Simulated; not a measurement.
# Charge states of Zn_i in ZnP₂O₆

A Zn interstitial, placed in a void with 5 neighbours (Zn_i) in ZnP₂O₆ (C2/c), in a supercell of 72 atoms. The energies are PBEsol results of an electronic-structure code. Formation energies are given with chemical potentials of the pure elements. For Zn this is the Zn-rich limit, where the defect costs the least; other conditions shift all charge states alike. The solid line is the lowest formation energy, dotted lines continue each charge state, and the slope is the charge.

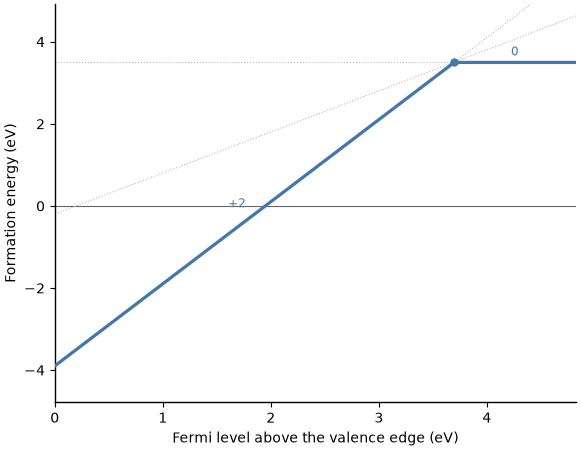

As the Fermi level rises through the gap, the lowest state goes +2 → 0. The transition level is ε(+2/0) = 3.70 eV, counted from the valence edge. +1 is never the lowest state: the defect goes from +2 straight to 0, which is called negative-U behaviour. The formation energy is negative below about 1.9 eV; the crystal would take up the defect until the Fermi level leaves that range.

| charge state | formation energy at the valence edge (eV) | at the conduction edge (eV) |
| --- | --- | --- |
| +2 | −3.90 | 5.75 |
| +1 | −0.20 | 4.63 |
| 0 | 3.50 | 3.50 |

Charge states from +2 to −1 were run. In charge state −1 carriers would sit in a band of the host, so it is left out. Only this site was run; in some charge states another one may be lower. Charged states carry corrections for the periodic images and the potential's zero, of up to 1.47 eV. PBEsol gives a gap of 4.82 eV, probably less than the measured one, and it can misplace deep levels by an eV or more. The host's structure is taken as given; whether ZnP₂O₆ has it at room conditions isn't tested.

Unless a measurement is named, the values are calculated.

Wall times in the study that this comes from, which may hold more runs than are used here, all on 4 threads of Arm Neoverse V1, shared host:

| run | level | formula | atoms | charge | k-mesh | cutoff | runs | wall time |
| --- | --- | --- | --- | --- | --- | --- | --- | --- |
| relaxation of atoms | PBEsol, spin-polarised | Zn9P16O48 | 73 | -1 | 1×1×1 | 420 eV | 1 | 7.3 min |
| relaxation of atoms | PBEsol | Zn9P16O48 | 73 | 0 | 1×1×1 | 420 eV | 1 | 3.4 min |
| relaxation of atoms | PBEsol, spin-polarised | Zn9P16O48 | 73 | +1 | 1×1×1 | 420 eV | 1 | 4.1 min |
| relaxation of atoms | PBEsol | Zn9P16O48 | 73 | +2 | 1×1×1 | 420 eV | 1 | 2.1 min |
| relaxation of atoms | PBEsol | ZnP2O6 | 36 | 0 | 1×1×2 | 420 eV | 1 | 9.8 s |
| SCF and bands | PBEsol | ZnP2O6 | 18 | 0 | 5×5×6 | 420 eV | 2 | 74 to 75 s each |
| SCF and fields at the nuclei, from a saved state | PBEsol, spin-polarised | Zn9P16O48 | 73 | -1 | 2×2×2 | 420 eV | 1 | 4.6 min |
| SCF, from a saved state | PBEsol | Zn9P16O48 | 73 | 0 | 2×2×2 | 420 eV | 4 | 1.7 to 1.8 min each |
| SCF and fields at the nuclei, from a saved state | PBEsol, spin-polarised | Zn9P16O48 | 73 | +1 | 2×2×2 | 420 eV | 1 | 4.1 min |
| SCF, from a saved state | PBEsol | Zn9P16O48 | 73 | +2 | 2×2×2 | 420 eV | 1 | 98 s |
| SCF | PBEsol | ZnP2O6 | 36 | 0 | 2×2×4 | 420 eV | 1 | 26 s |
| place-levels (post-processing) | PBEsol | Zn9P16O48 | 73 | 0 | – | – | 1 | 0.54 s |

Each time is that of one step. Some steps read the files of earlier runs, which need not all be listed here.
